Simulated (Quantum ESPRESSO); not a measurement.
# Band structure of AgCl

AgCl, cubic, space group Fm3̄m (No. 225); a = 5.597 Å. The plot shows bands calculated in Quantum ESPRESSO with the PBE functional and spin–orbit coupling (a plane-wave cutoff of 1007 eV). Dots are the computed points. Zero is the top of the valence band.

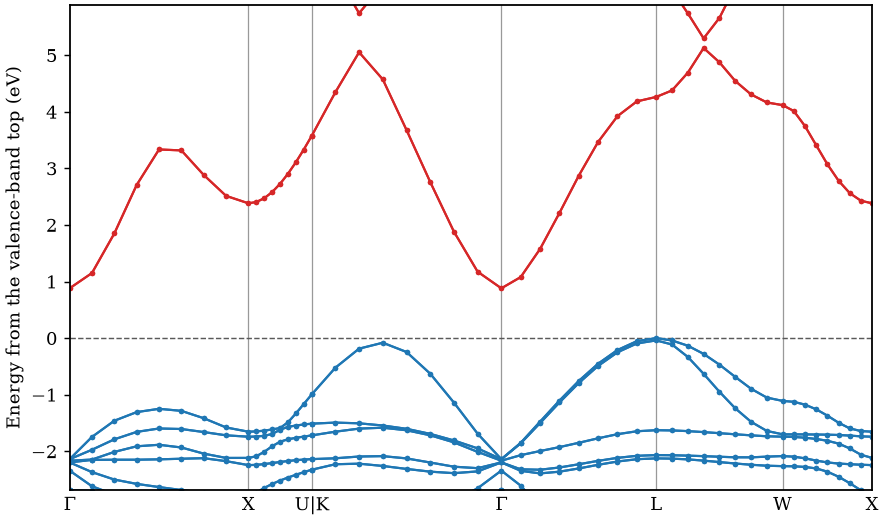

Along this path the valence-band top lies at L and the conduction-band bottom at Γ. The gap between them is 0.88 eV and indirect; the smallest vertical gap is 2.86 eV, between Γ and K (about 12 % of the way from Γ). Gaps from PBE tend to fall short of measured ones, often by a third or more.

```
point  highest filled (eV)  lowest empty (eV)  difference (eV)
    Γ                −2.14               0.88             3.02
    X                −1.65               2.38             4.04
    U                −1.00               3.57             4.57
    K                −1.00               3.57             4.57
    L                 0.00               4.26             4.26
    W                −1.11               4.12             5.23
```

Measured cost of this study's runs, whether or not they are used above (Quantum ESPRESSO's pw.x, PBE, spin-orbit, AgCl, 2 atoms, cutoff 74 Ry), all on 8 MPI ranks of Intel Xeon 6975P-C (Granite Rapids), shared host:

| run | k-mesh | wall time |
| --- | --- | --- |
| SCF | 6×6×6 | 7.4 s |
| bands at fixed density | – | 7.5 s |

Each time is that of one step. Some steps read the files of earlier runs, which need not all be listed here.

[This study's Quantum ESPRESSO runs used version 7.5.]
